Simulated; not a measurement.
# In2O3: the cell at several levels of theory, part 2 of 3

Plane waves. The steps go on from the part before.

## 3. Relaxation with r2SCAN

It starts from the cell of step 2.

Contents of input.yaml:

```yaml
crystal:
  lattice:
    - [2.7876173771, 1.6094316431, 4.9190318944]
    - [-2.7876173771, 1.6094316431, 4.9190318944]
    - [0.0, -3.2188632862, 4.9190318944]
  atoms:
    - { symbol: In, position: [0.642797116, 0.642797116, 0.642797116] }
    - { symbol: In, position: [0.857202884, 0.857202884, 0.857202884] }
    - { symbol: In, position: [0.357202884, 0.357202884, 0.357202884] }
    - { symbol: In, position: [0.142797116, 0.142797116, 0.142797116] }
    - { symbol: O, position: [0.0465672028, 0.75, 0.4534327972] }
    - { symbol: O, position: [0.75, 0.4534327972, 0.0465672028] }
    - { symbol: O, position: [0.4534327972, 0.0465672028, 0.75] }
    - { symbol: O, position: [0.9534327972, 0.25, 0.5465672028] }
    - { symbol: O, position: [0.5465672028, 0.9534327972, 0.25] }
    - { symbol: O, position: [0.25, 0.5465672028, 0.9534327972] }
kpoints:
  mp_grid: { grid: [6, 6, 6] }
hamiltonian:
  xc: r2scan
scf:
  occupations: { method: fermi_dirac, width: 0.02 }
relax:
  f_tol: 0.005
  cell: {}
output:
  write_density: true
  write_potential: true
  elf: true
  volumetric_format: npy
```

Launch:

```bash
$ dft run input.yaml --threads 4 --pin off --max-ram 6451MiB --backend cpu --events-out ev --progress --plain --runs-dir out
```

Log:

```text
Warning: RAYON_NUM_THREADS=4 ignored (pool sized by the plan → 4); use --threads N
Engine: dft, x86_64-unknown-linux-gnu
Pseudopotentials: kind: paw
Pseudopotential: In, paw, valence charge 13, recommended cutoff 500 eV (meta_gga), In.paw
Pseudopotential: O, paw, valence charge 6, recommended cutoff 500 eV (meta_gga), O.paw
Functional definition: r2SCAN
  parameter k0 = 0.174
  parameter k1 = 0.065
  parameter a1 = 4.9479
  exchange = r2scan_x(k0 = k0, k1 = k1, a1 = a1)
  correlation = r2scan_c
Crystal: 10 atoms, lattice volume = 132.415 Å³
Basis set: ecut = 500 eV, 3335 PW (Γ), exchange–correlation on 180×180×180 points (64 copies of the dense FFT grid, shifted against one another)
Bands: 54, of which v1, the nominal top of the filled ones, is band 44 counted from 1 (43 counted from 0)
Symmetry: 12 space group operations
Space group: R-3c (ITA 167), of the structure as read, at distance tolerance 5.1e-5 Å
k-points: 32 of 216
Non-local potential: In, projectors of the file, l = 0: 2, l = 1: 2, l = 2: 2, l = 3: 2
Non-local potential: O, projectors of the file, l = 0: 2, l = 1: 2, l = 2: 1
PAW form: soft (Blöchl's): semilocal exchange-correlation on the pseudo side does not see the compensation charge
PAW frozen core: In, regenerated for the run's functional (the file was generated under x = pbe(κ = 0.804, μ = 0.2195149727645171), c = pbe(β = 0.06672455060314922))
PAW frozen core: O, regenerated for the run's functional (the file was generated under x = pbe(κ = 0.804, μ = 0.2195149727645171), c = pbe(β = 0.06672455060314922))
PAW one-centre angular grid: In, 590 points (default); XC on 289 of its mesh's 2783 points in the sphere
PAW one-centre angular grid: O, 302 points (default); XC on 160 Gauss nodes
Initial density: superposition of atomic densities (neutral atoms: chi_scale 0, normalization atom), corrected by the library's trained network
Initial wavefunctions: pseudopotential atomic-orbital guess
Functional: x = r2scan, c = r2scan; τ floored in thin density (d = 2e-4 eV/Å³)
SCF iter   1: F=—  HF=-25861.238836 eV  |F-HF|=—  |Δ(HF+E_count)|=         —  Δρ=1.16e-2  dr2=1.30e-1  dr2_τ=3.01e-1  ethr=1.77e-3  ⟨swp⟩=6.3  Hψ=6970  notcnv=0  defer=4
preconditioner: auto → Resta (q_TF=auto, 2.549 Å⁻¹)  ε∞=4.1  [insulator: Δε(μ)=1.593 eV  Ē_g=17.081 eV  σ=0.020 eV  W_gap=1.00  n_scr=32 (ndim 8)  ℏωp=30.3 eV  f_vac=0.024  D(μ)=0.00/eV (n_scr^D=0)  ε∞_Penn≈4.1]
SCF iter   2: F=—  HF=-25861.372322 eV  |F-HF|=—  |Δ(HF+E_count)|=   1.33e-1  Δρ=6.25e-3  dr2=2.99e-2  dr2_τ=2.25e-3  ethr=1.48e-4  ⟨swp⟩=2.3  Hψ=3577  notcnv=0  defer=171
SCF iter   3: F=—  HF=-25861.369738 eV  |F-HF|=—  |Δ(HF+E_count)|=   2.58e-3  Δρ=9.90e-4  dr2=1.00e-3  dr2_τ=1.51e-4  ethr=3.40e-5  ⟨swp⟩=3.0  Hψ=2922  notcnv=0  defer=171
SCF iter   4: F=—  HF=-25861.369920 eV  |F-HF|=—  |Δ(HF+E_count)|=   1.83e-4  Δρ=2.87e-4  dr2=6.27e-5  dr2_τ=1.19e-5  ethr=1.14e-6  ⟨swp⟩=2.0  Hψ=2692  notcnv=0  defer=171
SCF iter   5: F=—  HF=-25861.370031 eV  |F-HF|=—  |Δ(HF+E_count)|=   1.11e-4  Δρ=8.30e-5  dr2=9.78e-6  dr2_τ=6.51e-7  ethr=7.13e-8  ⟨swp⟩=2.0  Hψ=2156  notcnv=0  defer=171
SCF iter   6: F=—  HF=-25861.370032 eV  |F-HF|=—  |Δ(HF+E_count)|=   7.60e-7  Δρ=1.85e-5  dr2=5.29e-7  dr2_τ=3.61e-8  ethr=1.11e-8  ⟨swp⟩=2.0  Hψ=2924  notcnv=0  defer=171
SCF iter   7: F=-25861.370032 eV  HF=-25861.370032 eV  |F-HF|=7.96e-9  |Δ(HF+E_count)|=   4.13e-8  Δρ=5.07e-6  dr2=4.33e-8  dr2_τ=2.34e-9  ethr=1.14e-10  ⟨swp⟩=8.1  Hψ=10815  notcnv=0
SCF 1 converged in 7 iterations: F = -25861.370032 eV  dr2 = 4.33e-8
relax step   1: F+E_penalty+E_count = -25861.37003177 eV  Δ(F+E_penalty+E_count) = +0.000e0 eV  max|allowed force component| = 1.016e-1 eV/Å  Δτ_max = 0.0000 Å  P = -6.258 GPa  Ω = 132.415 Å³  (7 SCF iters, dr2 threshold 1.00e-7 eV, accepted)
Crystal: 10 atoms, lattice volume = 126.624 Å³
Basis set: ecut = 500 eV, 3227 PW (Γ), exchange–correlation on 180×180×180 points (64 copies of the dense FFT grid, shifted against one another)
Initial density: handed on by an earlier stage of this run
Initial wavefunctions: those handed on with the density
iter 1 solved again at ethr=3.65e-5 eV; its pass at ethr=3.10e-3 eV (dr2=3.21e-2 eV) is discarded
SCF iter   1: F=—  HF=-25861.353267 eV  |F-HF|=—  |Δ(HF+E_count)|=         —  Δρ=4.87e-3  dr2=2.96e-2  dr2_τ=1.10e-1  ethr=3.65e-5  ⟨swp⟩=3.0  Hψ=7662  notcnv=0
preconditioner: auto → Resta (q_TF=auto, 2.568 Å⁻¹)  ε∞=4.2  [insulator: Δε(μ)=1.838 eV  Ē_g=17.416 eV  σ=0.020 eV  W_gap=1.00  n_scr=32 (ndim 8)  ℏωp=31.0 eV  f_vac=0.018  D(μ)=0.00/eV (n_scr^D=0)  ε∞_Penn≈4.2]
SCF iter   2: F=—  HF=-25861.469749 eV  |F-HF|=—  |Δ(HF+E_count)|=   1.16e-1  Δρ=2.61e-3  dr2=9.45e-3  dr2_τ=2.26e-4  ethr=3.37e-5  ⟨swp⟩=3.8  Hψ=3829  notcnv=0
SCF iter   3: F=—  HF=-25861.469103 eV  |F-HF|=—  |Δ(HF+E_count)|=   6.46e-4  Δρ=1.81e-3  dr2=3.04e-3  dr2_τ=3.66e-4  ethr=1.07e-5  ⟨swp⟩=2.9  Hψ=3513  notcnv=0
SCF iter   4: F=—  HF=-25861.468388 eV  |F-HF|=—  |Δ(HF+E_count)|=   7.15e-4  Δρ=3.29e-4  dr2=1.43e-4  dr2_τ=1.78e-5  ethr=3.46e-6  ⟨swp⟩=2.0  Hψ=2667  notcnv=0
SCF iter   5: F=—  HF=-25861.468477 eV  |F-HF|=—  |Δ(HF+E_count)|=   8.94e-5  Δρ=1.12e-4  dr2=2.39e-5  dr2_τ=7.48e-7  ethr=1.62e-7  ⟨swp⟩=1.9  Hψ=2836  notcnv=0
SCF iter   6: F=—  HF=-25861.468477 eV  |F-HF|=—  |Δ(HF+E_count)|=   1.75e-7  Δρ=4.89e-5  dr2=3.15e-6  dr2_τ=1.54e-7  ethr=2.72e-8  ⟨swp⟩=2.0  Hψ=3136  notcnv=0
SCF iter   7: F=-25861.468476 eV  HF=-25861.468477 eV  |F-HF|=1.07e-7  |Δ(HF+E_count)|=   2.91e-7  Δρ=1.16e-5  dr2=1.84e-7  dr2_τ=7.75e-9  ethr=1.14e-9  ⟨swp⟩=8.9  Hψ=12221  notcnv=0
SCF 2 converged in 7 iterations: F = -25861.468476 eV  dr2 = 1.84e-7
  Residual-converged pass: ⟨swp⟩=1.0  Hψ=1856  notcnv=0  max |occ|·‖R‖ = 7.1e-9 eV (tolerance 1.0e-8 eV)  dr2=1.84e-7  dr2_τ=7.75e-9  dr2_onsite=1.08e-8  max |Δocc| = 0.0e0
relax step   2: F+E_penalty+E_count = -25861.46847645 eV  Δ(F+E_penalty+E_count) = -9.844e-2 eV  max|allowed force component| = 5.244e-2 eV/Å  Δτ_max = 0.0033 Å  P = +1.264 GPa  Ω = 126.624 Å³  energy of the carried Pulay correction = +2.833e-3 eV  (7 SCF iters, dr2 threshold 1.00e-6 eV, accepted)
Crystal: 10 atoms, lattice volume = 127.594 Å³
iter 1 solved again at ethr=9.88e-7 eV; its pass at ethr=3.10e-3 eV (dr2=8.69e-4 eV) is discarded
SCF iter   1: F=—  HF=-25861.468140 eV  |F-HF|=—  |Δ(HF+E_count)|=         —  Δρ=8.94e-4  dr2=9.93e-4  dr2_τ=3.60e-3  ethr=9.88e-7  ⟨swp⟩=2.4  Hψ=7402  notcnv=0
preconditioner: auto → Resta (q_TF=auto, 2.564 Å⁻¹)  ε∞=4.2  [insulator: Δε(μ)=1.799 eV  Ē_g=17.286 eV  σ=0.020 eV  W_gap=1.00  n_scr=32 (ndim 8)  ℏωp=30.8 eV  f_vac=0.023  D(μ)=0.00/eV (n_scr^D=0)  ε∞_Penn≈4.2]
SCF iter   2: F=—  HF=-25861.471736 eV  |F-HF|=—  |Δ(HF+E_count)|=   3.60e-3  Δρ=4.68e-4  dr2=3.01e-4  dr2_τ=8.27e-6  ethr=9.88e-7  ⟨swp⟩=2.0  Hψ=3456  notcnv=0
SCF iter   3: F=—  HF=-25861.471710 eV  |F-HF|=—  |Δ(HF+E_count)|=   2.61e-5  Δρ=2.86e-4  dr2=7.57e-5  dr2_τ=8.53e-6  ethr=3.42e-7  ⟨swp⟩=2.0  Hψ=3117  notcnv=0
SCF iter   4: F=—  HF=-25861.471695 eV  |F-HF|=—  |Δ(HF+E_count)|=   1.50e-5  Δρ=7.01e-5  dr2=6.67e-6  dr2_τ=9.30e-7  ethr=8.60e-8  ⟨swp⟩=2.0  Hψ=3074  notcnv=0
SCF iter   5: F=-25861.471695 eV  HF=-25861.471695 eV  |F-HF|=1.72e-7  |Δ(HF+E_count)|=   1.64e-7  Δρ=2.03e-5  dr2=9.37e-7  dr2_τ=2.11e-8  ethr=1.14e-9  ⟨swp⟩=7.0  Hψ=12293  notcnv=0
SCF 3 converged in 5 iterations: F = -25861.471695 eV  dr2 = 9.37e-7
relax step   3: F+E_penalty+E_count = -25861.47169453 eV  Δ(F+E_penalty+E_count) = -3.218e-3 eV  max|allowed force component| = 1.400e-2 eV/Å  Δτ_max = 0.0006 Å  P = -0.085 GPa  Ω = 127.594 Å³  energy of the carried Pulay correction = +2.350e-3 eV  (5 SCF iters, dr2 threshold 1.00e-6 eV, accepted)
[... 8 lines left out ...]
relax step   4: F+E_penalty+E_count = -25861.47178845 eV  Δ(F+E_penalty+E_count) = -9.392e-5 eV  max|allowed force component| = 9.891e-3 eV/Å  Δτ_max = 0.0015 Å  P = -0.047 GPa  Ω = 127.547 Å³  energy of the carried Pulay correction = +2.373e-3 eV  (4 SCF iters, dr2 threshold 9.34e-8 eV, accepted)
[... 9 lines left out ...]
relax step   5: F+E_penalty+E_count = -25861.47184668 eV  Δ(F+E_penalty+E_count) = -5.823e-5 eV  max|allowed force component| = 4.989e-3 eV/Å  Δτ_max = 0.0012 Å  P = +0.002 GPa  Ω = 127.509 Å³  energy of the carried Pulay correction = +2.392e-3 eV  (5 SCF iters, dr2 threshold 2.26e-8 eV, accepted)
Initial wavefunctions: pseudopotential atomic-orbital guess (no wavefunctions were taken with the density)
iter 1 solved again at ethr=2.25e-8 eV; its pass at ethr=3.10e-3 eV (dr2=1.98e-5 eV) is discarded
SCF iter   1: F=—  HF=-25861.469235 eV  |F-HF|=—  |Δ(HF+E_count)|=         —  Δρ=1.11e-4  dr2=1.51e-6  dr2_τ=6.37e-6  ethr=2.25e-8  ⟨swp⟩=3.9  Hψ=12150  notcnv=0
preconditioner: auto → Resta (q_TF=auto, 2.565 Å⁻¹)  ε∞=4.2  [insulator: Δε(μ)=1.804 eV  Ē_g=17.301 eV  σ=0.020 eV  W_gap=1.00  n_scr=32 (ndim 8)  ℏωp=30.8 eV  f_vac=0.022  D(μ)=0.00/eV (n_scr^D=0)  ε∞_Penn≈4.2]
SCF iter   2: F=—  HF=-25861.469319 eV  |F-HF|=—  |Δ(HF+E_count)|=   8.40e-5  Δρ=5.78e-5  dr2=4.37e-7  dr2_τ=4.81e-7  ethr=1.72e-9  ⟨swp⟩=2.8  Hψ=3082  notcnv=0
SCF iter   3: F=—  HF=-25861.469320 eV  |F-HF|=—  |Δ(HF+E_count)|=   9.28e-7  Δρ=1.06e-5  dr2=7.60e-8  dr2_τ=1.95e-8  ethr=4.97e-10  ⟨swp⟩=2.0  Hψ=3136  notcnv=0
SCF iter   4: F=—  HF=-25861.469320 eV  |F-HF|=—  |Δ(HF+E_count)|=   1.02e-8  Δρ=1.55e-6  dr2=1.65e-9  dr2_τ=2.73e-10  ethr=8.63e-11  ⟨swp⟩=2.0  Hψ=2291  notcnv=0
SCF iter   5: F=-25861.469320 eV  HF=-25861.469320 eV  |F-HF|=3.27e-11  |Δ(HF+E_count)|=  6.00e-10  Δρ=3.00e-7  dr2=7.82e-11  dr2_τ=9.36e-12  ethr=1.00e-12  ⟨swp⟩=5.0  Hψ=9726  notcnv=0
SCF 6 converged in 5 iterations: F = -25861.469320 eV  dr2 = 7.82e-11
relax step   6: F+E_penalty+E_count = -25861.46931998 eV  Δ(F+E_penalty+E_count) = +2.527e-3 eV  max|allowed force component| = 4.558e-3 eV/Å  Δτ_max = 0.0000 Å  P = +0.013 GPa  Ω = 127.509 Å³  stress off target by 1.43e-2 GPa  SCF on the basis re-selected at this cell (its energy is not comparable with the rows above)  (5 SCF iters)
basis re-selected at this cell: Δ(F+E_penalty+E_count) = +2.527e-3 eV, ΔP = +0.011 GPa vs the last step (what re-selecting the basis moved, of the pressure what is left beyond the Pulay correction that the steps carried, after the strain that the cell walked since its last selection, with what the two solves' SCF thresholds leave and, on support functions, any second-order correction that the steps lacked; it is no measure of the basis error at this ecutwfc). This SCF's stress stands 1.43e-2 GPa from its target on what of the cell is left free (relax.cell.stress_tol is 5.00e-2 GPa) and its largest allowed force component is 4.56e-3 eV/Å (relax.f_tol is 5.00e-3 eV/Å): within both
SCF converged after 5 iterations
Free energy (F): -25861.469320 eV
Harris-Foulkes:  -25861.469320 eV  (|F-HF|=3.27e-11)
Internal energy: -25861.469320 eV  (E = F + TS)
E sigma→0 (E₀):  -25861.469320 eV
Fermi energy:    9.366200 eV
--- Per-component energies (eV) ---
  E_band       = -32.165640
  E_kinetic    = 2039.799938
  E_local      = -5921.211632  (includes V_loc(G=0)·N_el)
  E_nonlocal   = 1775.156427
  E_hartree    = 2285.151796
  E_xc         = -1236.960188
  E_vxc        = -1049.792587  (∫ρ·V_xc dr)
  E_paw        = -17725.786372  (= ΣΔE_a)
  E_vpaw       = -1514.613462  (= ΣTr[D̂ρ^β])
  E_aug_tail   = 0.006069  (compensation charges beyond the density's cutoff)
  E_vtau       = 68.185658  (kinetic-family band-sum trace: ∫τ·v_τ [+ j·A + Jᵃ·Aᵃ] dr)
  E_ewald      = -7081.295897
  E_core_change = 3.670538  (= ΣΔE_core)
  E_smearing   = -0.000000  (= −TS)
  E_closure    = 0.000000  (closes the sum)
  Σ components = -25861.469320   (vs F -25861.469320, Δ=0.00e0)
--- Forces (eV/Å), atoms counted from 1 ---
  atom   1  In    -0.00000000     0.00000000     0.00455829
  atom   2  In    -0.00000000     0.00000000    -0.00455829
  atom   3  In     0.00000000    -0.00000000    -0.00455829
  atom   4  In     0.00000000    -0.00000000     0.00455829
  atom   5  O     -0.00035559    -0.00061590    -0.00000000
  atom   6  O     -0.00035559     0.00061590    -0.00000000
  atom   7  O      0.00071118    -0.00000000     0.00000000
  atom   8  O      0.00035559     0.00061590     0.00000000
  atom   9  O     -0.00071118     0.00000000    -0.00000000
  atom  10  O      0.00035559    -0.00061590     0.00000000
  max |Σ_I F_I| component: 6.88e-18 eV/Å
--- Stress (GPa, compression-positive) ---
        0.014293      -0.000000      -0.000000
       -0.000000       0.014293       0.000000
       -0.000000       0.000000       0.010083
  P = ⅓ Tr σ = 0.0129 GPa (0.129 kbar)
--- Band table (eV; the first three rows and the last of 32) ---
  k-point 0: bands = ["-10.0553", "-9.1985", "-9.1985", "-9.0025", "-9.0025", "-8.9238", "-4.2316", "-4.2316", "-4.0847", "-4.0847", "-4.0835", "-3.9527", "-3.9223", "-3.9223", "-3.8858", "-3.8858", "-3.8331", "-3.8331", "-3.7489", "-3.7209", "-3.7209", "-3.7180", "-3.4444", "-3.4444", "-2.7709", "-2.7709", "2.8890", "3.2568", "4.4449", "4.4449", "5.1585", "5.5606", "5.7846", "5.7846", "5.9669", "7.6978", "7.6978", "7.9547", "8.0402", "8.0402", "8.1756", "8.1756", "8.4016", "8.4016", "10.2377", "14.6182", "15.3984", "16.3525", "18.4517", "18.4517", "18.5531", "18.6880", "19.0977", "19.0977"]
  k-point 1: bands = ["-9.9823", "-9.1905", "-9.1844", "-9.0704", "-9.0180", "-8.9450", "-4.2143", "-4.2019", "-4.1075", "-4.0893", "-4.0592", "-3.9649", "-3.9140", "-3.9128", "-3.9024", "-3.8886", "-3.8466", "-3.8320", "-3.7445", "-3.7241", "-3.7184", "-3.6643", "-3.4682", "-3.4311", "-2.8806", "-2.8070", "3.0054", "3.2380", "4.1437", "4.8149", "4.9570", "5.6148", "5.9967", "6.1976", "6.4022", "6.9795", "7.5626", "7.5912", "7.9449", "7.9521", "8.1724", "8.2386", "8.2462", "8.3817", "11.0653", "14.9218", "15.2518", "16.0665", "17.4130", "17.9366", "18.7882", "18.8580", "19.5895", "19.6942"]
  k-point 2: bands = ["-9.7844", "-9.2599", "-9.1600", "-9.1432", "-9.0590", "-9.0025", "-4.1902", "-4.1535", "-4.0997", "-4.0773", "-4.0326", "-3.9844", "-3.9514", "-3.9326", "-3.8951", "-3.8898", "-3.8416", "-3.8147", "-3.7811", "-3.7252", "-3.7127", "-3.5704", "-3.4529", "-3.3901", "-3.1000", "-2.9369", "3.2460", "3.4777", "3.7181", "4.8564", "5.3658", "5.8393", "5.9520", "6.4132", "6.7902", "6.9018", "7.1794", "7.2713", "7.7891", "7.8297", "7.8408", "7.9073", "8.2969", "8.4341", "12.5117", "15.0047", "15.0847", "15.3568", "17.0031", "17.5516", "18.5218", "19.1998", "19.3545", "19.5093"]
  k-point 31: bands = ["-9.5224", "-9.5224", "-9.1024", "-9.1024", "-9.1024", "-9.1024", "-4.1315", "-4.1315", "-4.1142", "-4.1142", "-4.1142", "-4.1142", "-3.9485", "-3.9485", "-3.9485", "-3.9485", "-3.7346", "-3.7346", "-3.7346", "-3.7346", "-3.6342", "-3.6342", "-3.1936", "-3.1936", "-3.1936", "-3.1936", "3.5453", "3.5453", "4.9018", "4.9018", "5.5484", "5.5484", "5.5484", "5.5484", "6.4673", "6.4673", "7.3454", "7.3454", "7.3454", "7.3454", "8.2468", "8.2468", "8.2468", "8.2468", "13.3808", "13.3808", "16.3172", "16.3172", "17.4232", "17.4232", "18.9564", "18.9564", "18.9564", "18.9564"]
--- Relaxed structure (5 steps of the walk, 5 accepted, 1 SCFs on fresh bases) ---
  F+E_penalty+E_count = -25861.46931998 eV   max|allowed force component| = 4.558e-3 eV/Å   (the final SCF, on the basis selected at the relaxed cell)
  cell:  # Å, volume = 127.5088 Å³
    - [2.7539043403808265, 1.589967412241349, 4.853463988578083]
    - [-2.7539043403808265, 1.589967412241349, 4.853463988578083]
    - [3.005961792444986e-33, -3.1799348244826984, 4.853463988578083]
  atoms:
    - { symbol: In, position: [0.6429176625678069, 0.6429176625678069, 0.6429176625678068] }
    - { symbol: In, position: [0.8570823374321932, 0.8570823374321932, 0.857082337432193] }
    - { symbol: In, position: [0.35708233743219303, 0.35708233743219303, 0.35708233743219303] }
    - { symbol: In, position: [0.14291766256780694, 0.14291766256780694, 0.14291766256780694] }
    - { symbol: O, position: [0.046592445587969655, 0.75, 0.45340755441203034] }
    - { symbol: O, position: [0.75, 0.45340755441203046, 0.046592445587969766] }
    - { symbol: O, position: [0.4534075544120304, 0.046592445587969655, 0.7499999999999999] }
    - { symbol: O, position: [0.9534075544120302, 0.24999999999999994, 0.5465924455879696] }
    - { symbol: O, position: [0.5465924455879695, 0.9534075544120302, 0.25] }
    - { symbol: O, position: [0.24999999999999994, 0.5465924455879696, 0.9534075544120302] }
```

It took 74 s on 4 threads of Intel Xeon at 2.50GHz (Skylake/Cascade Lake), shared host; peak memory 1.1 GiB.

Ionic steps:

```tsv
step	energy change (meV/atom)	largest force (eV/Å)	pressure (GPa)	volume (Å³/atom)
1	0.0	0.1016	-6.26	13.241
2	-9.8	0.0524	1.26	12.662
3	-10.2	0.0140	-0.08	12.759
4	-10.2	0.0099	-0.05	12.755
5	-10.2	0.0050	0.00	12.751
6	-9.9	0.0046	0.01	12.751
```

Step 6 solves the same cell on a plane-wave basis chosen anew, so the energy can jump there without a move.

The table lists every geometry solved, with passes on a fresh basis, whose energies don't compare exactly with the rows above.

|  | before | after | change |
| --- | --- | --- | --- |
| a (Å) | 5.575 | 5.508 | -1.21 % |
| c (Å) | 14.757 | 14.560 | -1.33 % |
| volume (Å³/atom) | 13.241 | 12.751 | -3.71 % |
| shortest distance (Å) | 2.156 | 2.130 | -1.20 % |
| space group | R-3c | R-3c | same |

The maps below are laid out on this run's own conventional cell (a, b, c = 5.508, 5.508, 14.560 Å).

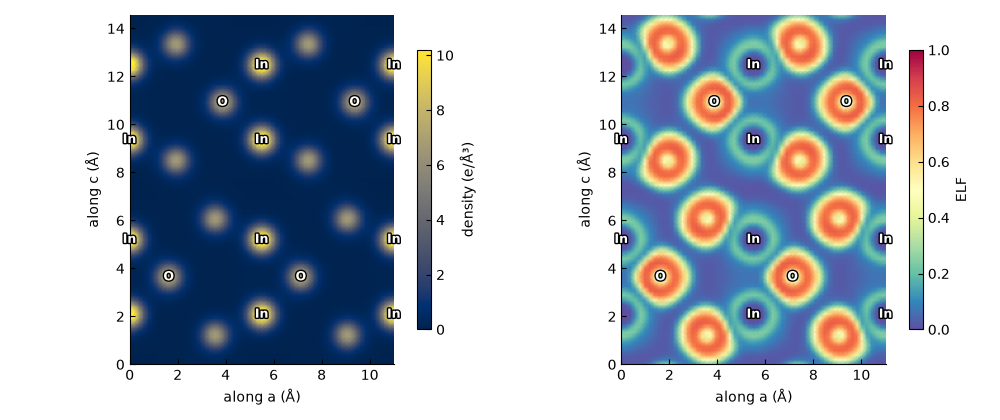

Density (left) and ELF (right) in a lattice plane of the grid's cell (edges 5.51 and 14.56 Å, at 0.000 of the third edge), which holds In and O. Only atoms in the plane are labelled; the density scale stops at 10.19 e/Å³. Both are smooth fields of the valence electrons: close to the nuclei they are not physical.

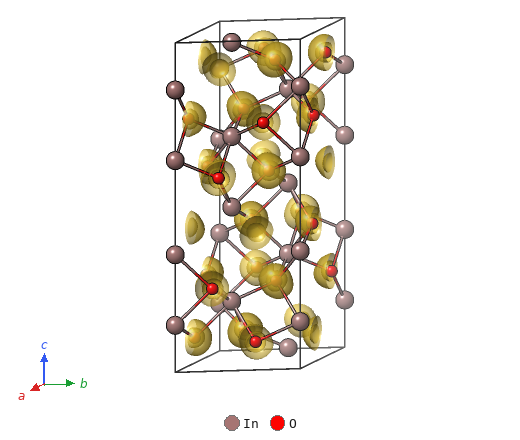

Surface of ELF = 0.78, drawn in one cell.

The highest ELF values outside the cores: 0.84 in the shell around O, 0.6 Å from O.

(Part 2 of 3 ends here.)
